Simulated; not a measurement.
# CaMoO₄: Seebeck coefficient, conductivity and power factor with electrons

Powellite (CaMoO₄) (space group I4₁/a, No. 88); a = 5.224 Å and c = 11.428 Å, at 300 K. Bands from the unnamed code (LDA, 10 × 10 × 10 k-points) were interpolated to a fine mesh. The curves assume rigid bands and one relaxation time τ for all carriers. The cell is the measured one.

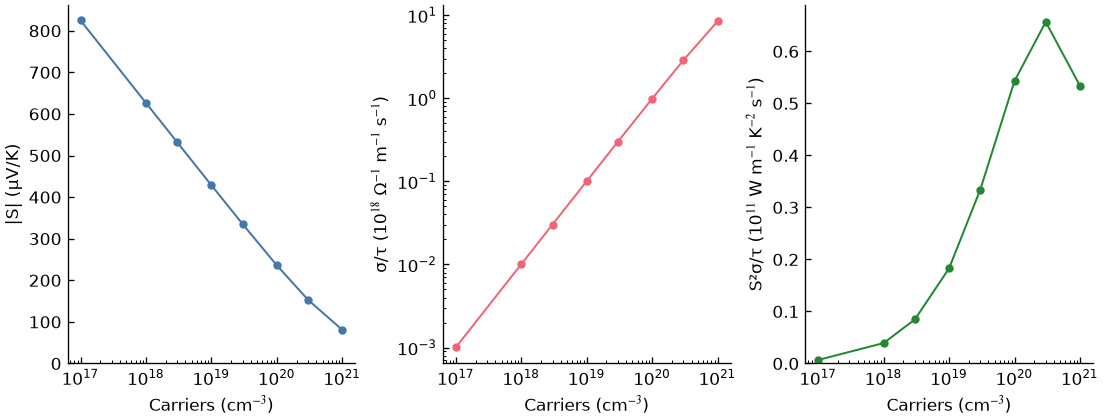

|S| falls with doping while the conductivity rises, so their combination S²σ has a best doping. Of the dopings shown, 3 × 10²⁰ cm⁻³ gives the largest S²σ/τ, 6.57 × 10¹⁰ W m⁻¹ K⁻² s⁻¹, with |S| = 153 µV/K. To turn this into a power factor one needs τ, which these bands don't give: with τ = 10 fs it would be 6.6 µW cm⁻¹ K⁻². Dopants may not dissolve in such amounts. The runs have no spin–orbit coupling.

Values given without a source come from calculations.

Measured cost of this study's runs, whether or not they are used above (unnamed code, LDA, CaMoO4, 12 atoms, k-mesh 6×6×6, cutoff 420 eV), all on 4 threads of Intel Xeon at 2.50GHz (Skylake/Cascade Lake), shared host:

| run | dense mesh | wall time |
| --- | --- | --- |
| SCF | – | 12 s |
| SCF, dense-mesh levels and bands, from a saved state | 10×10×10 | 43 s |
| SCF and states at listed k-points, from a saved state | – | 34 s |

Each time is that of one step. Some steps read the files of earlier runs, which need not all be listed here.
